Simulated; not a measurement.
## TaNi$_{3}$: single-point calculation

The run: single-point calculation of TaNi$_{3}$ (Fmmm, 4 atoms in the cell). Method and program: DFT, LDA, PAW with the program's default frozen-core files, scalar-relativistic, no spin polarisation.

The structure derives from a Materials Project entry. Its volume is 0.70 times that of the source entry. It belongs to a series of runs on one base structure; here: volume scaled by 0.7, no spin polarisation, PAW files. Figures and captions count atoms from 1; the log counts them from 0 in places.

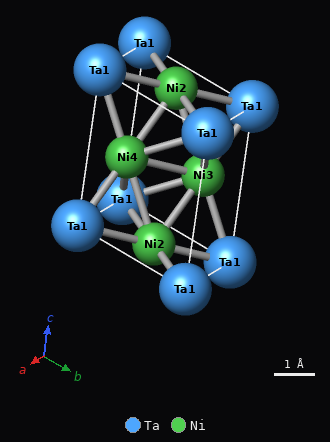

The input geometry (ball-and-stick view of the reduced cell, seen slightly off an axis; atoms are numbered from 1 in the order of the input). An atom can appear more than once, as a periodic image. Near neighbours in the periodic cell (some may lie outside the picture): Ta has 12 Ni at 2.26 to 2.29 Å; Ni has 8 Ni at 2.26 to 2.29 Å and 4 Ta at 2.26 to 2.29 Å.

## Input file
```yaml
crystal:
  lattice:
    - [0.0, 2.2651746575, 3.2892797395]
    - [2.2609496134, 0.0, 3.2892797395]
    - [2.2609496134, 2.2651746575, 0.0]
  atoms:
    - { symbol: Ta, position: [0.0, 0.0, 0.0] }
    - { symbol: Ni, position: [0.5, 0.5, 0.5] }
    - { symbol: Ni, position: [0.25, 0.25, 0.25] }
    - { symbol: Ni, position: [0.75, 0.75, 0.75] }
kpoints:
  mp_grid: { grid: [8, 8, 8] }
scf:
  occupations: { method: fermi_dirac, width: 0.05 }
hamiltonian:
  xc: lda
  pseudopotentials: { kind: paw }
output:
  forces: true
  stress: true
  eigenvalues: true
  write_density: true
  write_potential: true
  elf: true
  volumetric_format: npy
```

Launched with:
```bash
dft run input.yaml --threads 2 --pin off --max-ram 6144MiB --backend cpu --events-out ev --progress --plain --runs-dir out
```

## The program's output
```
Engine: dft, aarch64-unknown-linux-gnu
Pseudopotentials: kind: paw
Pseudopotential: Ta, paw, valence charge 13, recommended cutoff 420 eV (normal), Ta.paw
Pseudopotential: Ni, paw, valence charge 18, recommended cutoff 420 eV (normal), Ni.paw
Functional definition: SPW92
  exchange = slater_x
  correlation = pw_c
Crystal: 4 atoms, lattice volume = 33.692 Å³
Basis set: ecut = 420 eV, 671 PW (Γ)
Bands: 41, of which v1, the nominal top of the filled ones, is band 34 counted from 1 (33 counted from 0)
Symmetry: 8 space group operations
Space group: Fmmm (ITA 69), of the structure as read, at distance tolerance 3.2e-5 Å
k-points: 95 of 512
Non-local potential: Ta, projectors of the file, l = 0: 3, l = 1: 2, l = 2: 2, l = 3: 1
Non-local potential: Ni, projectors of the file, l = 0: 3, l = 1: 2, l = 2: 3, l = 3: 1
PAW form: soft (Blöchl's): semilocal exchange-correlation on the pseudo side does not see the compensation charge
PAW frozen core: Ta, regenerated for the run's functional, and the local potential with it (the file was generated under x = pbe(κ = 0.804, μ = 0.2195149727645171), c = pbe(β = 0.06672455060314922))
PAW frozen core: Ni, regenerated for the run's functional, and the local potential with it (the file was generated under x = pbe(κ = 0.804, μ = 0.2195149727645171), c = pbe(β = 0.06672455060314922))
PAW one-centre angular grid: Ta, 590 points (default); XC on 64 Gauss nodes
PAW one-centre angular grid: Ni, 590 points (default); XC on 64 Gauss nodes
Initial density: superposition of atomic densities (neutral atoms: chi_scale 0, normalization atom), corrected by the library's trained network
Initial wavefunctions: pseudopotential atomic-orbital guess
Functional: x = slater, c = lda
SCF iter   1: F=—  HF=-26999.454425 eV  |F-HF|=—  |Δ(HF+E_count)|=         —  Δρ=4.17e-2  dr2=5.35e-1  ethr=1.77e-3  ⟨swp⟩=6.2  Hψ=14054  notcnv=0
preconditioner: auto → Kerker (q_TF=auto, 3.059 Å⁻¹)  [metal: Δε(μ)=0.095 eV  Ē_g=13.863 eV  σ=0.050 eV  W_gap=0.39  n_scr=14 (ndim 8)  ℏωp=41.0 eV  f_vac=0.000  D(μ)=0.47/eV (n_scr^D=0)]
SCF iter   2: F=—  HF=-26999.403060 eV  |F-HF|=—  |Δ(HF+E_count)|=   5.14e-2  Δρ=1.46e-2  dr2=1.13e-1  ethr=7.98e-4  ⟨swp⟩=2.0  Hψ=5210  notcnv=0  defer=132
SCF iter   3: F=—  HF=-26999.385013 eV  |F-HF|=—  |Δ(HF+E_count)|=   1.80e-2  Δρ=5.76e-3  dr2=2.13e-2  ethr=1.68e-4  ⟨swp⟩=2.0  Hψ=4319  notcnv=0  defer=138
SCF iter   4: F=—  HF=-26999.380992 eV  |F-HF|=—  |Δ(HF+E_count)|=   4.02e-3  Δρ=1.79e-3  dr2=6.87e-4  ethr=3.18e-5  ⟨swp⟩=2.3  Hψ=6068  notcnv=0  defer=138
SCF iter   5: F=—  HF=-26999.380794 eV  |F-HF|=—  |Δ(HF+E_count)|=   1.99e-4  Δρ=2.86e-4  dr2=2.76e-5  ethr=1.03e-6  ⟨swp⟩=2.1  Hψ=6348  notcnv=0  defer=138
SCF iter   6: F=—  HF=-26999.380796 eV  |F-HF|=—  |Δ(HF+E_count)|=   2.57e-6  Δρ=3.12e-4  dr2=2.23e-5  ethr=4.13e-8  ⟨swp⟩=2.0  Hψ=6886  notcnv=0  defer=138
SCF iter   7: F=—  HF=-26999.380794 eV  |F-HF|=—  |Δ(HF+E_count)|=   2.66e-6  Δρ=6.16e-5  dr2=9.53e-7  ethr=3.34e-8  ⟨swp⟩=2.1  Hψ=4804  notcnv=0  defer=138
SCF iter   8: F=-26999.380793 eV  HF=-26999.380793 eV  |F-HF|=5.61e-8  |Δ(HF+E_count)|=   2.22e-7  Δρ=1.67e-5  dr2=8.41e-8  ethr=1.49e-10  ⟨swp⟩=13.2  Hψ=31861  notcnv=0
SCF 1 converged in 8 iterations: F = -26999.380793 eV  dr2 = 8.41e-8
  greatest PAW one-centre occupation: 1.003 electrons in one spin orbital (limit 2), on the Ni atom at site 1 (counted from 0), in its partial waves of l = 1
```

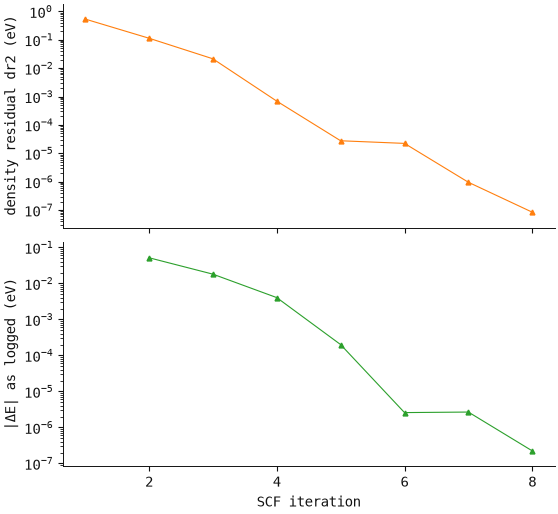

Convergence of the self-consistent field: density residual dr2 and size of the energy change against the SCF iteration. The residual falls at every step.

```
SCF converged after 8 iterations
Free energy (F): -26999.380793 eV
Harris-Foulkes:  -26999.380793 eV  (|F-HF|=5.61e-8)
Internal energy: -26999.376834 eV  (E = F + TS)
E sigma→0 (E₀):  -26999.378814 eV
Entropy (-TS):   -0.003959 eV (-0.990 meV/atom)
Fermi energy:    29.577793 eV
--- Per-component energies (eV) ---
  E_band       = -288.161721
  E_kinetic    = 1273.302076
  E_local      = -9391.653467  (includes V_loc(G=0)·N_el)
  E_nonlocal   = 1946.516496
  E_hartree    = 4071.304192
  E_xc         = -492.302701
  E_vxc        = -560.759926  (∫ρ·V_xc dr)
  E_paw        = -12842.654146  (= ΣΔE_a)
  E_vpaw       = -1698.195647  (= ΣTr[D̂ρ^β])
  E_aug_tail   = 0.001380  (compensation charges beyond the density's cutoff)
  E_ewald      = -11565.451928
  E_core_change = 1.561264  (= ΣΔE_core)
  E_smearing   = -0.003959  (= −TS)
  E_closure    = -0.000000  (closes the sum)
  Σ components = -26999.380793   (vs F -26999.380793, Δ=0.00e0)
--- Forces (eV/Å), atoms counted from 1 ---
  atom   1  Ta     0.00000000     0.00000000     0.00000000
  atom   2  Ni     0.00000000     0.00000000    -0.00000000
  atom   3  Ni    -0.00000000     0.00000000    -0.00000000
  atom   4  Ni     0.00000000     0.00000000     0.00000000
  max |Σ_I F_I| component: 4.17e-28 eV/Å
--- Stress (GPa, compression-positive) ---
      171.187178      -0.000000       0.000000
       -0.000000     169.707184       0.000000
        0.000000       0.000000     170.277672
  P = ⅓ Tr σ = 170.3907 GPa (1703.907 kbar)
--- Band table (eV; the first three rows and the last of 95) ---
  k-point 0: bands = ["-74.0938", "-73.9691", "-73.9101", "-37.9846", "-35.1106", "-35.1041", "-35.0680", "-34.9460", "-34.9429", "-34.8952", "-34.6350", "-34.6317", "-34.5898", "-4.9298", "-4.8530", "-4.8493", "17.9148", "21.4237", "22.1881", "22.5116", "23.7563", "24.7294", "24.7487", "25.3022", "25.3159", "25.7048", "26.2196", "26.2428", "27.0089", "27.3808", "28.0479", "29.0920", "31.0848", "31.0968", "31.4025", "31.4041", "32.6551", "35.2624", "39.9816", "40.0173", "41.2398"]
  k-point 1: bands = ["-74.0909", "-73.9685", "-73.9133", "-37.9918", "-35.1149", "-35.1084", "-35.0575", "-34.9343", "-34.9298", "-34.8879", "-34.6465", "-34.6433", "-34.5923", "-4.9349", "-4.9099", "-4.8556", "18.3172", "21.6633", "22.3756", "22.7033", "23.8056", "24.3378", "24.4655", "25.4602", "25.5661", "25.7881", "26.1954", "26.3675", "27.1365", "27.3878", "27.9615", "28.8866", "29.6988", "30.7875", "31.2441", "31.5401", "34.0961", "34.1943", "39.2046", "40.7353", "41.2354"]
  k-point 2: bands = ["-74.0838", "-73.9661", "-73.9224", "-38.0095", "-35.1196", "-35.1142", "-35.0286", "-34.9116", "-34.8928", "-34.8721", "-34.6855", "-34.6760", "-34.5952", "-5.0531", "-4.9420", "-4.8667", "19.4065", "22.2628", "22.8574", "23.2467", "23.8322", "24.0893", "24.2284", "25.3937", "25.4723", "26.0547", "26.3535", "26.6002", "27.1386", "27.4027", "27.4896", "28.0939", "28.4841", "30.0314", "31.4687", "31.5796", "32.8374", "34.9578", "37.5030", "39.6013", "42.2042"]
  k-point 94: bands = ["-74.0695", "-73.9932", "-73.9117", "-38.0390", "-35.1630", "-35.1583", "-34.9031", "-34.8852", "-34.8817", "-34.8807", "-34.6908", "-34.6445", "-34.6409", "-5.0473", "-4.8328", "-4.8291", "20.6861", "20.7116", "22.0269", "22.5022", "22.5235", "22.5266", "23.8342", "24.2186", "26.4192", "27.0830", "27.0951", "27.1088", "27.9070", "27.9156", "28.1922", "28.2890", "29.0900", "32.0609", "33.2656", "33.2785", "33.2904", "33.9218", "33.9306", "34.9038", "43.0737"]
```

## File rho_z.tsv
```
# z_ang	rho[e/angstrom^3]
# format = dft-planar-average/11
# lattice	0.000000000	2.265174657	3.289279739
# lattice	2.260949613	0.000000000	3.289279739
# lattice	2.260949613	2.265174657	0.000000000
# sites	4
# site	73	0.000000000	0.000000000	0.000000000
# site	28	2.260949613	2.265174657	3.289279739
# site	28	1.130474807	1.132587329	1.644639870
# site	28	3.391424420	3.397761986	4.933919609
0.000000	1.184922e0
0.133352	1.228325e0
0.266705	1.369564e0
0.400057	1.638995e0
0.533409	2.037390e0
0.666761	2.435043e0
0.800114	2.589960e0
0.933466	2.392952e0
1.066818	2.045706e0
1.200170	1.878730e0
1.333523	2.035945e0
1.466875	2.357664e0
1.600227	2.521367e0
1.733580	2.357664e0
1.866932	2.035945e0
2.000284	1.878730e0
2.133636	2.045706e0
2.266989	2.392952e0
2.400341	2.589960e0
2.533693	2.435043e0
2.667045	2.037390e0
2.800398	1.638995e0
2.933750	1.369564e0
3.067102	1.228325e0
```

## File v_z.tsv
```
# z_ang	v_es[eV]	v_tot[eV]
# format = dft-planar-average/11
# xc	lda
# density_cutoff_ev	1680
# datasets	Ta=:simpson_from_first_knot:soft:shift=-2157381	Ni=:simpson_from_first_knot:soft:shift=-2658411
# lattice	0.000000000	2.265174657	3.289279739
# lattice	2.260949613	0.000000000	3.289279739
# lattice	2.260949613	2.265174657	0.000000000
# sites	4
# site	73	0.000000000	0.000000000	0.000000000
# site	28	2.260949613	2.265174657	3.289279739
# site	28	1.130474807	1.132587329	1.644639870
# site	28	3.391424420	3.397761986	4.933919609
0.000000	1.091052e1	-4.881565e0
0.133352	1.083535e1	-4.945672e0
0.266705	1.068513e1	-5.046718e0
0.400057	1.068806e1	-4.930108e0
0.533409	1.097415e1	-4.463913e0
0.666761	1.135103e1	-3.869194e0
0.800114	1.161788e1	-3.387637e0
0.933466	1.181859e1	-3.009750e0
1.066818	1.210432e1	-2.601068e0
1.200170	1.255636e1	-2.079043e0
1.333523	1.314872e1	-1.456513e0
1.466875	1.369125e1	-9.052106e-1
1.600227	1.390565e1	-6.893945e-1
1.733580	1.369125e1	-9.052106e-1
1.866932	1.314872e1	-1.456513e0
2.000284	1.255636e1	-2.079043e0
2.133636	1.210432e1	-2.601068e0
2.266989	1.181859e1	-3.009750e0
2.400341	1.161788e1	-3.387637e0
2.533693	1.135103e1	-3.869194e0
2.667045	1.097415e1	-4.463913e0
2.800398	1.068806e1	-4.930108e0
2.933750	1.068513e1	-5.046718e0
3.067102	1.083535e1	-4.945672e0
```

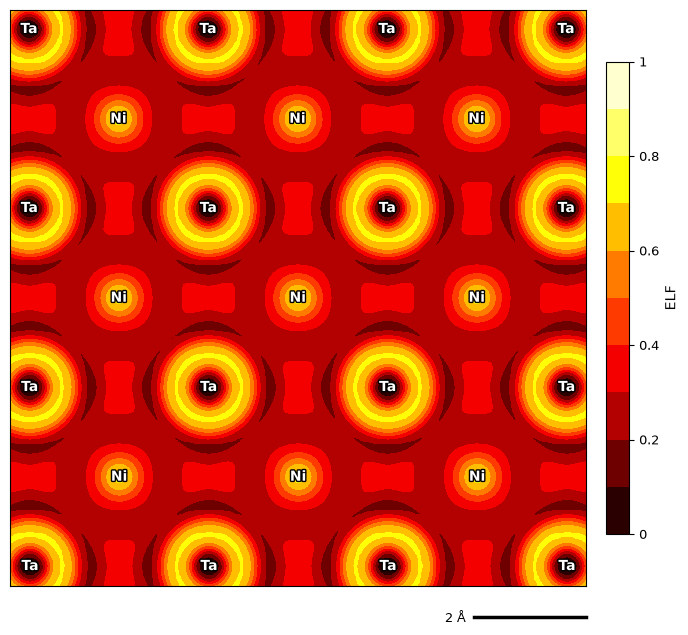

ELF on the (001) plane of the conventional cell. The section cuts through Ta and Ni sites. Ta–Ni (2.26 Å): the ELF is about 0.20 at the midpoint (no localised pair between them). The strong features right at Ta and Ni lie inside the PAW spheres (semicore, d or f shells) and say nothing about bonding. Core electrons are frozen (PAW), so the fields are smoothed inside the atomic spheres.

## Results in brief

```csv
quantity,value
outcome,converged
space group (tolerance 0.01 Å),Fmmm (69)
electrons treated,67
free energy,−26999.3808 eV
Fermi energy,29.578 eV
pressure,170.39 GPa
largest force (length of the vector),under 0.001 eV/Å
hardware,"2 threads of Arm Neoverse V1, 24 GiB of memory available, shared host"
wall time,6.3 s (CPU time 12 s)
peak memory,0.4 GiB
```

The run has no spin polarisation, so a magnetic state may lie lower. Spin–orbit coupling is left out, which matters for Ta. The cell is under a pressure of 170 GPa at this level, so it is not at its equilibrium volume.
